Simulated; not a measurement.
## CaO (Fm-3m):Ca_i (8-fold void), thermodynamic levels from a 54-atom cell

Charge states of Ca_i (8-fold void) in CaO (Fm-3m), set against the band edges. Model: a cell of 54 host atoms with 1 Ca put in.

Method: place-levels on r2SCAN runs: charge-transition levels and formation energies with image-charge correction and potential alignment at the atomic sites; PAW set soft_1.

## (1) Starting point

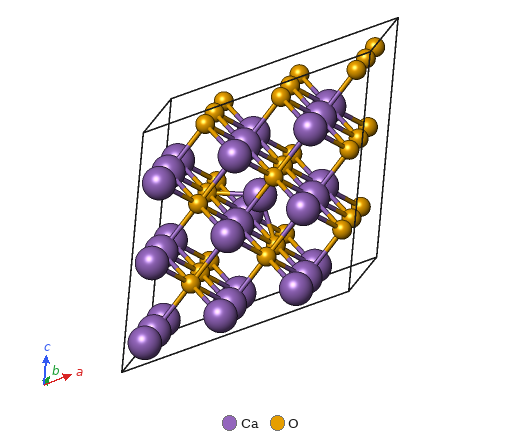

The starting structure, seen slightly off an axis (calcium purple, oxygen orange). Bonds to atoms that aren't drawn are left out.

The cell holds 55 atoms: 28 Ca and 27 O. Cell: a = 10.173 Å, b = 10.173 Å, c = 10.173 Å, α = 60.0°, β = 60.0°, γ = 60.0°. It derives from CaO (space group Fm-3m). Nearest the centre at fractional (0.083, 0.750, 0.750): Ca55 at 0.00 Å, O54 at 2.08 Å, Ca17 at 2.08 Å, Ca5 at 2.08 Å, O16 at 2.08 Å, O12 at 2.08 Å, Ca13 at 2.08 Å, Ca35 at 2.08 Å.

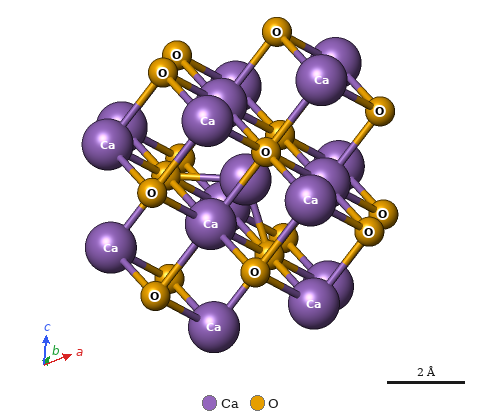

The atoms within 5 Å of the centre.

Coordinates:

```xyz
55
Lattice="0.0000 7.1931 7.1931 7.1931 0.0000 7.1931 7.1931 7.1931 0.0000" Properties=species:S:1:pos:R:3 pbc="T T T"
Ca    0.0000    0.0000    0.0000
O     2.3977    2.3977    2.3977
Ca    2.3977    2.3977    0.0000
O     4.7954    4.7954    2.3977
Ca    4.7954    4.7954    0.0000
O     7.1931    7.1931    2.3977
Ca    2.3977    0.0000    2.3977
O     4.7954    2.3977    4.7954
Ca    4.7954    2.3977    2.3977
O     7.1931    4.7954    4.7954
Ca    7.1931    4.7954    2.3977
O     9.5908    7.1931    4.7954
Ca    4.7954    0.0000    4.7954
O     7.1931    2.3977    7.1931
Ca    7.1931    2.3977    4.7954
O     9.5908    4.7954    7.1931
Ca    9.5908    4.7954    4.7954
O    11.9885    7.1931    7.1931
Ca    0.0000    2.3977    2.3977
O     2.3977    4.7954    4.7954
Ca    2.3977    4.7954    2.3977
O     4.7954    7.1931    4.7954
Ca    4.7954    7.1931    2.3977
O     7.1931    9.5908    4.7954
Ca    2.3977    2.3977    4.7954
O     4.7954    4.7954    7.1931
Ca    4.7954    4.7954    4.7954
O     7.1931    7.1931    7.1931
Ca    7.1931    7.1931    4.7954
O     9.5908    9.5908    7.1931
Ca    4.7954    2.3977    7.1931
O     7.1931    4.7954    9.5908
Ca    7.1931    4.7954    7.1931
O     9.5908    7.1931    9.5908
Ca    9.5908    7.1931    7.1931
O    11.9885    9.5908    9.5908
Ca    0.0000    4.7954    4.7954
O     2.3977    7.1931    7.1931
Ca    2.3977    7.1931    4.7954
O     4.7954    9.5908    7.1931
Ca    4.7954    9.5908    4.7954
O     7.1931   11.9885    7.1931
Ca    2.3977    4.7954    7.1931
O     4.7954    7.1931    9.5908
Ca    4.7954    7.1931    7.1931
O     7.1931    9.5908    9.5908
Ca    7.1931    9.5908    7.1931
O     9.5908   11.9885    9.5908
Ca    4.7954    4.7954    9.5908
O     7.1931    7.1931   11.9885
Ca    7.1931    7.1931    9.5908
O     9.5908    9.5908   11.9885
Ca    9.5908    9.5908    9.5908
O    11.9885   11.9885   11.9885
Ca   10.7896    5.9942    5.9942
```

Screening for the image-charge correction: ε∞ = 3.85, ε0 = 16.67, computed on the host (DFPT, PBEsol, on the r2SCAN cell), and a cell off the functional's own equilibrium shifts the ionic part.

The cell's shortest repeat is 10.2 Å.

## (2) Charge states

Levels follow from differences of total energies between charge states, each relaxed by itself.

Each atom starts 0.05 Å or so off its site in a random direction: a symmetric start keeps its symmetry, and would miss off-centre moves and Jahn–Teller distortions. Forces are taken at one point at (¼, ¼, ¼). The cell holds 1 electron more than the neutral one, with a uniform background that keeps it neutral on the whole. The electron count is odd, so at least one spin is unpaired; this run locks the moment at 1 μB.

The sampling was tested on the host first: at the k-points planned (1x1x1 shifted 0.25 0.25 0.25) its energy lies 0.005 eV an atom from the dense-mesh value, under the bound of 0.02 eV set for this test; that bounds the host's error, not the defect's.

One of the inputs; charge, spin and start change from state to state.

qm1_M1.relax/input.yaml

```yaml
crystal:
  lattice:
    - [0.0, 2.39769239, 2.39769239]
    - [2.39769239, 0.0, 2.39769239]
    - [2.39769239, 2.39769239, 0.0]
  atoms:
    - { symbol: Ca, position: [0.0, 0.0, 0.0] }
    - { symbol: O, position: [0.5, 0.5, 0.5] }
  supercell: [3, 3, 3]
  defects: [{ interstitial: { symbol: Ca, position: [0.083333, 0.75, 0.75] } }]
total_charge: -1
basis:
  ecutwfc: 500
  xc_grid: 2
hamiltonian:
  xc: r2scan
  pseudopotentials: { kind: paw, paw: { folder: soft_1 } }
kpoints:
  mp_grid: { grid: [1, 1, 1], shift: [0.25, 0.25, 0.25] }
magnetization:
  spin_polarized: true
  initial_magnetization: 1
  spin_locking: { lock_magnetization: hard }
scf:
  occupations: { method: fixed }
  max_iter: 80
output:
  forces: true
  charged_corrections: { epsilon: 3.85, static_epsilon: 16.67 }
relax:
  f_tol: 0.02
  max_steps: 80
  random_displacement: { amplitude: 0.05, seed: 222 }
checkpoint:
  write: "../qm1_M1.relax.run"
  compress: false
  write_wavefunctions: true
  write_every: 100000
```

Launch:

```sh
dft run input.yaml --threads 8 --pin off --max-ram 15073MiB --backend cpu --events-out ev --progress --plain --runs-dir out
```

The relaxed structure is kept and the sampling changed to a 2×2×2 shifted mesh.

The run of this state that the levels use, under r2SCAN:

qm1_M1.point/input.yaml

```yaml
crystal:
  checkpoint: "../qm1_M1.relax.run"
  host: checkpoint
total_charge: -1
basis:
  ecutwfc: 500
  xc_grid: 2
hamiltonian:
  xc: r2scan
  pseudopotentials: { kind: paw, paw: { folder: soft_1 } }
kpoints:
  mp_grid: { grid: [2, 2, 2], shift: [0.5, 0.5, 0.5] }
magnetization:
  spin_polarized: true
  initial_magnetization: 1
  spin_locking: { lock_magnetization: hard }
scf:
  occupations: { method: fermi_dirac, width: 0.01 }
  max_iter: 80
output:
  forces: true
  eigenvalues: true
  charged_corrections:
    epsilon: 3.85
    static_epsilon: 16.67
    defect_position: [0.083333, 0.75, 0.75]
  eigenstates: { localisation: true }
  populations: true
  efg: {}
checkpoint:
  read: "../qm1_M1.relax.run"
  write: "../qm1_M1.point.run"
  compress: false
  write_wavefunctions: false
  write_every: 100000
```

Relaxations under r2SCAN at one point at (¼, ¼, ¼); times on 8 threads of Arm Neoverse N1, shared host:

```tsv
charge	moment (μB)	occupations	outcome	steps	largest displacement against the far atoms (Å)	time
−1	1	fixed	converged	9	0.37	6.4 min
0	0	fixed	converged	12	0.39	3.6 min
+1	1	fixed	converged	9	0.41	6.6 min
+2	0	fixed	converged	7	0.42	2.2 min
0	2	fixed	converged	8	0.38	5.9 min
```

Single points under r2SCAN at a 2×2×2 shifted mesh; times on 8 threads of Arm Neoverse N1, shared host:

```tsv
charge	moment (μB)	occupations	outcome	time
−1	1	fermi-dirac	converged	4.3 min
0	0	fermi-dirac	converged	1.9 min
+1	1	fermi-dirac	converged	4.3 min
+2	0	fermi-dirac	converged	1.7 min
0	2	fermi-dirac	converged	5.1 min
```

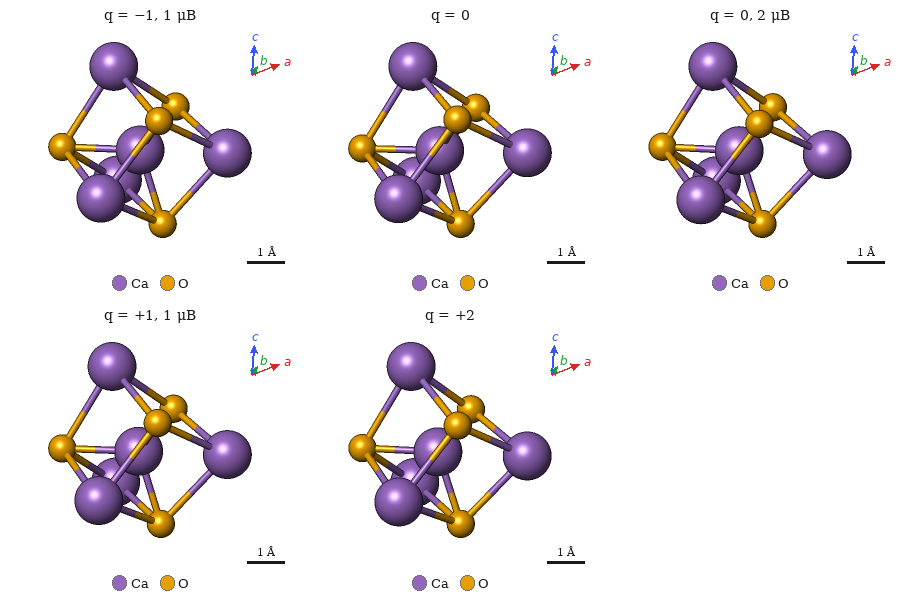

The structures near the centre after relaxation with r2SCAN, by charge.

Distances (Å) from Ca55 to the nearest atoms after relaxation with r2SCAN:

```tsv
charge	moment (μB)	1.	2.	3.	4.	5.	6.
−1	1	O 2.16	O 2.16	O 2.17	O 2.18	Ca 2.42	Ca 2.43
0	0	O 2.14	O 2.14	O 2.16	O 2.16	Ca 2.44	Ca 2.44
0	2	O 2.14	O 2.14	O 2.14	O 2.15	Ca 2.45	Ca 2.46
+1	1	O 2.12	O 2.12	O 2.13	O 2.13	Ca 2.47	Ca 2.47
+2	0	O 2.11	O 2.11	O 2.11	O 2.11	Ca 2.49	Ca 2.49
```

## (3) Levels against the band edges, r2SCAN

A charged cell interacts with its images and the background, and its potential has another zero than the host's. place-levels removes the first by a point-charge model, screened by the static dielectric constant since the ions have relaxed around the charge, and the second by comparing potentials at atoms far from the defect.

The host is a run of the defect-free crystal in the same cutoffs, grids and k-points, so that basis and sampling errors cancel in part in the differences. The host is run in a cell of 2 atoms on a matching mesh. Its band edges are searched through the zone by a band path, so the gap is smaller than, or equal to, that on the mesh. Chemical potentials are energies per atom of Ca (fcc), run with the same functional and cutoff.

levels.point.yaml

```yaml
host:
  run: host.point.run
states: [qm1_M1.point.run, q0.point.run, qp1_M1.point.run, qp2.point.run, q0_M2.point.run]
geometry_from:
  qm1_M1.point.run: qm1_M1.relax.run
  q0.point.run: q0.relax.run
  qp1_M1.point.run: qp1_M1.relax.run
  qp2.point.run: qp2.relax.run
  q0_M2.point.run: q0_M2.relax.run
chemical_potentials:
  Ca:
    energy: -1821.671293
    dataset: <sha256 of the dataset>
epsilon: 3.85
static_epsilon: 16.67
vertical:
  - { from: qm1_M1.point.run, to: qm1_M1.point_neutral.run }
  - { from: qp1_M1.point.run, to: qp1_M1.point_neutral.run }
  - { from: qp2.point.run, to: qp2.point_neutral.run }
```

Launch:

```sh
dft place-levels levels.point.yaml -- --threads 8 --pin off --max-ram 15073MiB
```

Numbers of over 12 decimals in the logs are rounded to 6 here.

The log of the run:

```text
[... repeated set-up lines and file paths are left out, and long positions are rounded to six places ...]
(+2/+1) 3.964 eV above the valence edge, 0.234 eV under the conduction edge
(+1/0) 4.154 eV above the valence edge, 0.044 eV under the conduction edge
(0/-1) 4.222 eV above the valence edge (+4.559 eV without the band-filling correction), in the conduction band
formation energy of charge +2: -0.053 eV with the Fermi level at the valence edge
formation energy of charge +1: +3.911 eV with the Fermi level at the valence edge
formation energy of charge 0: +8.065 eV with the Fermi level at the valence edge
formation energy of charge -1: +12.287 eV with the Fermi level at the valence edge
vertical -1 to 0: no energy, since no alignment is typed
  the change from vertical[0].from (qm1_M1.point.run) to vertical[0].to (qm1_M1.point_neutral.run): by its potential at epsilon 3.85 it stands at 0.048 0.712 0.711, with an rms radius of about 4.0 Å (2.4 2.3 2.3 Å across the planes of the cell's vectors); [...]
vertical +1 to 0: no energy, since no alignment is typed
  the change from vertical[1].from (qp1_M1.point.run) to vertical[1].to (qp1_M1.point_neutral.run): by its potential at epsilon 3.85 it stands at 0.012 0.684 0.684, with an rms radius of about 4.9 Å (2.9 2.8 2.8 Å across the planes of the cell's vectors); [...]
vertical +2 to 0: no energy, since no alignment is typed
  the change from vertical[2].from (qp2.point.run) to vertical[2].to (qp2.point_neutral.run): by its potential at epsilon 3.85 it stands at 0.997 0.663 0.663, with an rms radius of about 5.1 Å (3.0 3.0 3.0 Å across the planes of the cell's vectors); [...]
  edges by r2scan, gap 4.197 eV; the host is sampled to repeats of 20.35 Å
  the defect's cells are sampled to repeats of 20.35 Å, like sampling
  charge +2: -66477.1286 eV with its correction of +1.421 eV, at epsilon 16.67, aligned at sites: +0.4354 eV, mean over 22 atomic sites at or beyond 5.09 Å from the defect at [0.0833, 0.7500, 0.7500], with +0.000000 for the charge's moments and without [...]
  charge +1: -66465.7280 eV with its correction of +0.628 eV, at epsilon 16.67, aligned at sites: +0.4900 eV, mean over 22 atomic sites at or beyond 5.09 Å from the defect at [0.0833, 0.7500, 0.7500], with +0.000000 for the charge's moments and without [...]
  charge 0: +0.000 eV for its dipole among its images, +0.000 omitted
  charge -1: -66442.1413 eV with its correction of -0.419 eV, at epsilon 16.67, aligned at sites: +0.5569 eV, mean over 22 atomic sites at or beyond 5.09 Å from the defect at [0.0833, 0.7500, 0.7500], with +0.000000 for the charge's moments and without [...]
  states[0] (qm1_M1.point.run): levels filled in part (TS 0.001 eV): its energy is of no whole electron's
  charge 0: states[4] (q0_M2.point.run) stands 0.246 eV higher, with a moment of 2.00 μB against 0.00
  states[4] (q0_M2.point.run): levels filled in part (TS 0.005 eV): its energy is of no whole electron's
  of states[3] (qp2.point.run): how wide its charge is, is not read beside other atoms or cores, and a band state would take no correction. [...]
  of states[2] (qp1_M1.point.run): how wide its charge is, is not read beside other atoms or cores, and a band state would take no correction. [...]
  of states[1] (q0.point.run): its alignment with the host at atomic sites is doubtful: the mean over the far sites moves by -0.0838 eV from their farther parts to their nearer, more than 0.05 eV. [...]
  of states[0] (qm1_M1.point.run): it parts from the run at its places by a charge that spreads by about 2.4 Å along one vector (1.4 Å or more is wide), by its potential at epsilon 3.85, taken for that of held ions (one typed too small widens it), where the [...]
  of states[4] (q0_M2.point.run): its alignment with the host at atomic sites is doubtful: the mean over the far sites moves by -0.0652 eV from their farther parts to their nearer, more than 0.05 eV. [...]
  vertical[0].from (qm1_M1.point.run): levels filled in part (TS 0.001 eV): its energy is of no whole electron's
  of vertical[0].from (qm1_M1.point.run): its moments are held at its close (magnetization.spin_locking), by a field of 0.142 eV a Bohr magneton, and its energy and levels are of the state that this holds: a run that lets them go can end lower; [...]
  of vertical[1].from (qp1_M1.point.run): its moments are held at its close (magnetization.spin_locking), by a field of 0.019 eV a Bohr magneton, and its energy and levels are of the state that this holds: a run that lets them go can end lower; [...]
  vertical[1].to (qp1_M1.point_neutral.run): levels filled in part (TS 0.001 eV): its energy is of no whole electron's
  of vertical[2].from (qp2.point.run): its displacements don't fall off away from the defect: farther atoms stand 0.014 Å off the host's places. [...]
  vertical[2].to (qp2.point_neutral.run): levels filled in part (TS 0.007 eV): its energy is of no whole electron's
  of vertical[2].to (qp2.point_neutral.run): its displacements don't fall off away from the defect: farther atoms stand 0.014 Å off the host's places. [...]
```

Elapsed: 1 s, on 8 threads of Arm Neoverse N1, shared host.

Levels between the charges placed, in eV above the valence top:

```tsv
	gap (eV)	(+2/+1)	(+1/0)	(0/−1)
r2SCAN	4.20	3.96	4.15	4.22
```

Corrections by state:

```tsv
charge	moment (μB)	image terms and alignment (eV)	band filling (eV)	ε used	over the lowest of its charge, as the program ranks them, band filling apart (eV)
+2	0.0	1.421	-	16.67	0.000
+1	1.0	0.628	-	16.67	0.000
0	0.0	0.000	-	-	0.000
−1	1.0	-0.419	-0.337	16.67	0.000
0	2.0	0.000	-	-	0.246
```

The charged structures listed were also run neutral, and place-levels reads from each pair, by the potential or the spins, how wide the charge is by which they differ; that can be the carrier of either run.

```tsv
charge	rms radius (Å)	spread where it is widest against the cell (Å)	wide from (Å)	reading
+2	5.1	2.96	1.44	wide
+1	4.9	2.87	1.44	wide
−1	4.0	2.36	1.44	wide
```

The neutral runs of these pairs need not share the spin of the lowest neutral state, and very wide values only mean spread over the cell.

From the program's caveats on the states, each cut to its opening words:

- charge +2, +1 (1 μB): how wide its charge is, is not read beside other atoms or cores, and a band state would take no correction
- charge +2: its alignment with the host at atomic sites is doubtful: the mean over the far sites moves by -0.0533 eV from their farther parts to their nearer, more than [...]
- charge +2: its displacements don't fall off away from the defect: farther atoms stand 0.014 Å off the host's places
- charge +1 (1 μB): its alignment with the host at atomic sites is doubtful: the mean over the far sites moves by -0.0699 eV from their farther parts to their nearer, more than [...]
- charge +1 (1 μB): its moments are held at its close (magnetization.spin_locking), by a field of 0.019 eV a Bohr magneton, and its energy and levels are of the state that this [...]
- charge +1 (1 μB), −1 (1 μB), 0 (2 μB): flagged: stability check not made
- charge 0: its alignment with the host at atomic sites is doubtful: the mean over the far sites moves by -0.0838 eV from their farther parts to their nearer, more than [...]
- charge 0: its displacements don't fall off away from the defect: farther atoms stand 0.016 Å off the host's places
- charge −1 (1 μB): it parts from the run at its places by a charge that spreads by about 2.4 Å along one vector (1.4 Å or more is wide), by its potential at epsilon 3.85, taken [...]
- charge −1 (1 μB): a band-filling correction moves a carrier to the host's band edge, which changes its energy by -0.337 eV
- charge −1 (1 μB): its alignment with the host at atomic sites is doubtful: the mean over the far sites moves by -0.0852 eV from their farther parts to their nearer, more than [...]
- charge −1 (1 μB): the host's ions (past the first shell or, of a walk that freed a part, those that it held) aren't shown at rest: they stand up to 0.055 Å off their sites, 1.21 [...]
- charge −1 (1 μB): its moments are held at its close (magnetization.spin_locking), by a field of 0.142 eV a Bohr magneton, and its energy and levels are of the state that this [...]
- charge 0 (2 μB): its alignment with the host at atomic sites is doubtful: the mean over the far sites moves by -0.0652 eV from their farther parts to their nearer, more than [...]

The host's formation energy from the elements is -3.216 eV per atom; it sets how far the chemical potentials can move.

Limit set by the element alone; other compounds of these elements are not counted. Chemical potentials from the elements' reference states: Ca 0.00 eV, O -6.43 eV. Formation energies (Ca-rich), with the Fermi level at the valence top and at the conduction bottom (gap 4.20 eV):

```tsv
charge	at valence top (eV)	at conduction bottom (eV)	correction included (eV)
+2	-0.05	8.34	1.42
+1	3.91	8.11	0.63
0	8.06	8.06	0.00
−1	12.29	8.09	-0.76
```

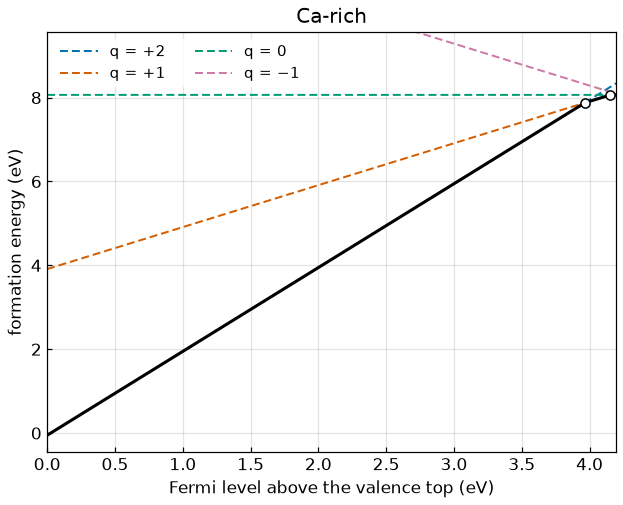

Formation energy against Fermi level; the thick line follows the lowest charge state and circles mark the transition levels.

Limit set by the element alone; other compounds of these elements are not counted. Chemical potentials from the elements' reference states: O 0.00 eV, Ca -6.43 eV. Formation energy by charge state (O-rich; gap 4.20 eV):

```tsv
charge	at valence top (eV)	at conduction bottom (eV)	correction included (eV)
+2	6.38	14.77	1.42
+1	10.34	14.54	0.63
0	14.50	14.50	0.00
−1	18.72	14.52	-0.76
```

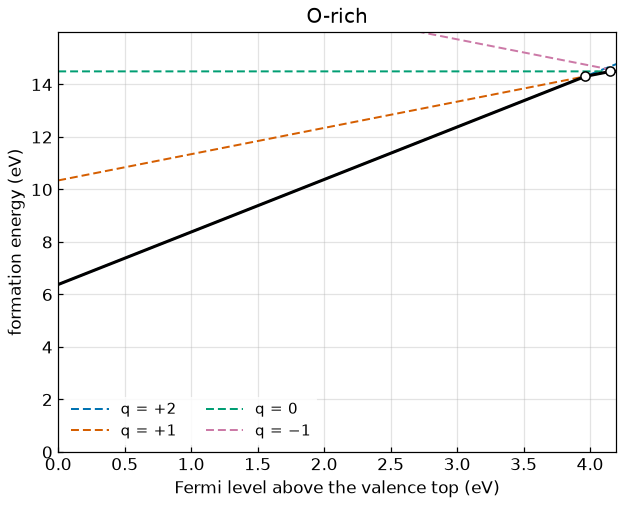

Formation energy against Fermi level; the thick line follows the lowest charge state and circles mark the transition levels.

(Part 1 of 2 ends here.)

[Logs are printed without paths, hosts, clocks, repeated set-up lines and the standing remarks that a program may print on its own settings, such as how far it seeks lower states.]

[Hosts, paths, dates, database ids (printed as entryN), source tags and the programs' standing remarks are cut or masked in the printed files.]

[Where a table of states has a column of steps, it counts the stored structures, which are thinned; the runs took as many ionic steps or more.]

[A defect's name tells the site on which it was built; relaxed atoms can leave that site.]

[For some hosts the program warned that the k-mesh of the response run may be too coarse for force constants and the static dielectric constant; such warnings are not shown here.]
